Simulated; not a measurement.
## KVF3: exchange against strain, a fit and a prediction

How does one exchange coupling of KVF3 follow strain? One row of the series is withheld as a test of the fit.

Main program and level: unnamed code; PBEsol with U = 3.2 eV on V d; plane-wave spin-polarised DFT, collinear, PAW, exchange couplings from one run's states; PAW set soft_1.

**1. Starting point**

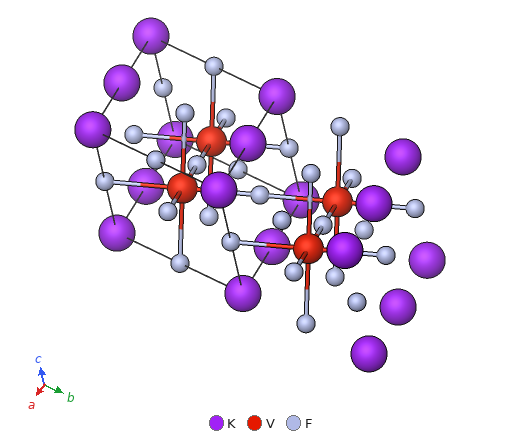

The cell as given, slightly off an axis (potassium purple, vanadium red, fluorine light blue). 1×2×1 cells are drawn. Some periodic images of atoms are drawn too.

Coordinates:

```cif
data_structure
_symmetry_space_group_name_H-M 'P 1'
_symmetry_Int_Tables_number 1
_cell_length_a 8.2620
_cell_length_b 5.8421
_cell_length_c 5.8421
_cell_angle_alpha 60.000
_cell_angle_beta 45.000
_cell_angle_gamma 45.000
_cell_volume 140.99
loop_
_atom_site_label
_atom_site_type_symbol
_atom_site_fract_x
_atom_site_fract_y
_atom_site_fract_z
_atom_site_occupancy
K1 K 0.00000 0.00000 0.00000 1
K2 K 0.50000 0.00000 0.00000 1
V3 V 0.75000 0.50000 0.50000 1
V4 V 0.25000 0.50000 0.50000 1
F5 F 0.00000 0.50000 0.00000 1
F6 F 0.50000 0.50000 0.00000 1
F7 F 0.50000 0.50000 0.50000 1
F8 F 0.00000 0.50000 0.50000 1
F9 F 0.00000 0.00000 0.50000 1
F10 F 0.50000 0.00000 0.50000 1
```

**2. The reference run**

Input file input.yaml:

```yaml
crystal:
  lattice:
    - [8.262, 0.0, 0.0]
    - [4.131, 4.131, 0.0]
    - [4.131, 0.0, 4.131]
  atoms:
    - { symbol: K, position: [0.0, 0.0, 0.0] }
    - { symbol: K, position: [0.5, 0.0, 0.0] }
    - { symbol: V, position: [0.75, 0.5, 0.5], spin: 2.2 }
    - { symbol: V, position: [0.25, 0.5, 0.5], spin: -2.2 }
    - { symbol: F, position: [0.0, 0.5, 0.0] }
    - { symbol: F, position: [0.5, 0.5, 0.0] }
    - { symbol: F, position: [0.5, 0.5, 0.5] }
    - { symbol: F, position: [0.0, 0.5, 0.5] }
    - { symbol: F, position: [0.0, 0.0, 0.5] }
    - { symbol: F, position: [0.5, 0.0, 0.5] }
magnetization:
  spin_polarized: true
kpoints:
  mp_grid: { grid: [4, 8, 8] }
  band_path:
    path:
      - [0.0, 0.0, 0.0]
      - [0.0, 0.5, 0.0]
      - [0.25, 0.625, 0.25]
      - [0.75, 0.75, 0.375]
      - [0.0, 0.0, 0.0]
      - [0.5, 0.5, 0.5]
      - [0.5, 0.75, 0.25]
    npoints: 11
hamiltonian:
  xc: pbesol
  hubbard:
    sites: [{ species: V, l: d, u_eff: 3.2, starting_ns: occupation_matrices }]
  pseudopotentials: { kind: paw, paw: { folder: soft_1 }, xc_functional: pbe }
scf:
  occupations: { method: fermi_dirac, width: 0.05 }
  lower_state_search: "off"
output:
  write_bands: true
  eigenstates:
    nscf_kmesh: { grid: [4, 8, 8] }
    top_band: c86
    exchange_couplings: { magnetic: [{ species: V }] }
checkpoint:
  read: ground.run
```

Command:

```
> dft run input.yaml --threads 4 --pin off --max-ram 8192MiB --backend cpu --events-out ev --progress --plain --runs-dir out
```

Numbers of over 12 decimals in the logs are rounded to 6 here.

Output:

```text
[...]
k-point 0 ↑: bands = [... 39 lower, 2.9405, 6.7735, 6.7735, 6.7735, 9.8487, 11.1229, 11.1229, 12.4947, ... 9 higher]
  k-point 1 ↑: bands = [... 39 lower, 2.9382, 6.7760, 6.8106, 6.8106, 10.0977, 11.1292, 11.2494, 12.4584, ... 9 higher]
  k-point 2 ↑: bands = [... 39 lower, 2.9324, 6.7835, 6.8900, 6.8900, 10.7066, 11.1427, 11.4783, 12.4537, ... 9 higher]
  k-point 18 ↓: bands = [... 39 lower, 2.6618, 6.8765, 6.9091, 6.9091, 11.5578, 11.5578, 12.0273, 12.1567, ... 9 higher]
Occupation matrices written to <dir>
[key lines of the parts left out:]
SCF converged after 13 iterations
Magnetization: 0.0000 μB (43.0000 up, 43.0000 down)
Free energy (F): -13612.775832 eV
Fermi energy:    8.546299 eV
```

Run time: 3.6 min. Hardware: 4 threads of Arm Neoverse V2, shared host; peak memory 2.2 GiB.

The state is antiferromagnetic, the couplings are taken by the formula for constrained moments, and E = −Σ J_ij e_i·e_j over ordered pairs of unit vectors. The series follows the V–V pairs at 4.13 Å that are the strongest in this run. The other runs scale the cell and the atoms with it by 1 + ε, without relaxing, and converge the same order anew.

**3. The series**

| strain ε (%) | J (meV) | mean-field temperature (K) | largest moment (μB) | cheapest rotation on the mesh | gap |
| --- | --- | --- | --- | --- | --- |
| -4 | -5.203 | 243 | 2.13 | not negative | open |
| -2 | -4.048 | 189 | 2.18 | not negative | open |
| -1 | -3.531 | 165 | 2.20 | not negative | open |
| 0 | -3.118 | 146 | 2.22 | not negative | open |
| +1 | ? | ? | ? | ? | ? |
| +2 | -2.458 | 115 | 2.26 | not negative | open |
| +4 | -1.94 | 90.7 | 2.31 | not negative | open |

The cheapest rotation is the lowest energy of a small turn of the moments; a negative one marks a state that is not the lowest by its couplings. Wanted: J at strain ε = +1 %.

**4. The fit**

J is a net of several terms, and no law is assured; as a first guess try a power of the distance, |J| ∝ d^(−n), a straight line of ln|J| against ln(1 + ε): ln|J| = a + b ln(1 + ε), with n = −b.

| x = ln(1 + ε) | y = ln\|J\| | x − x̄ | y − ȳ | fit |
| --- | --- | --- | --- | --- |
| -0.04082 | 1.649 | -0.0388 | 0.481 | 1.647 |
| -0.02020 | 1.398 | -0.0182 | 0.230 | 1.393 |
| -0.01005 | 1.262 | -0.00804 | 0.0935 | 1.267 |
| 0 | 1.137 | 0.00201 | -0.0309 | 1.143 |
| 0.01980 | 0.8993 | 0.0218 | -0.269 | 0.8989 |
| 0.03922 | 0.6627 | 0.0412 | -0.505 | 0.6592 |

With x̄ = -0.002009 and ȳ = 1.168, least squares gives b = Σ(x − x̄)(y − ȳ)/Σ(x − x̄)² = -12.34 and a = ȳ − b x̄ = 1.143. At x = 0.009950 the line gives y = 1.020, so J = -2.77 meV.

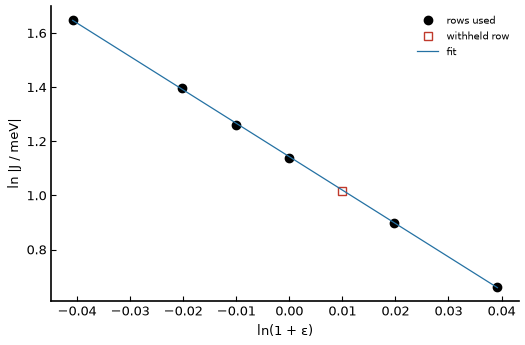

The straight-line fit, with the withheld run beside it.

**5. Results**

```
J predicted by the fit                     : -2.77 meV
J of the withheld run                      : -2.77 meV
mean-field temperature of the withheld run : 129 K
largest moment of the withheld run         : 2.24 μB
its cheapest rotation and gap              : not negative, open
```

What this shows: The fit predicts -2.77 meV, and the withheld run gave -2.77 meV: a miss of under 1 %. The line holds the rows used within 1 % of J.

To bear in mind: Computed site moments are counted inside spheres whose size follows the cell. Atoms were strained with the cell and not relaxed. Temperatures are mean-field values for classical spins, which lie above the model's own transition. Against total energies, these couplings put the other orders at 13 meV («antiferro q=(0,1/2,1/2) +−», self-consistent 12), 25 meV («antiferro q=(0,0,1/2) +−», self-consistent 25) and 37 meV («ferro +», self-consistent 37) a magnetic atom above «antiferro q=(1/2,1/2,1/2) +−» (free energies at a smearing of 0.05 eV; pairs out to 10.1 Å, the last 1 Å of which moves the sums by up to 0.0030 meV; q in fractions of the reciprocal vectors of the smallest cell). The cell is a database entry; whether it is the phase that this substance takes at low temperature was not checked, so the results belong to this structure alone. The program's own search for lower states was off in the run that this rests on.

[Logs and program files are shortened in this print: banners, set-up blocks, solver, clock and traceback lines can be left out without a mark of their own.]

[Logs are printed without paths, hosts, clocks, repeated set-up lines and the standing remarks that a program may print on its own settings, such as how far it seeks lower states.]

[Hosts, paths, dates, database ids (printed as entryN), source tags and the programs' standing remarks are cut or masked in the printed files.]

[Where a cell is said to come from a database of computed structures, the database is the Materials Project.]
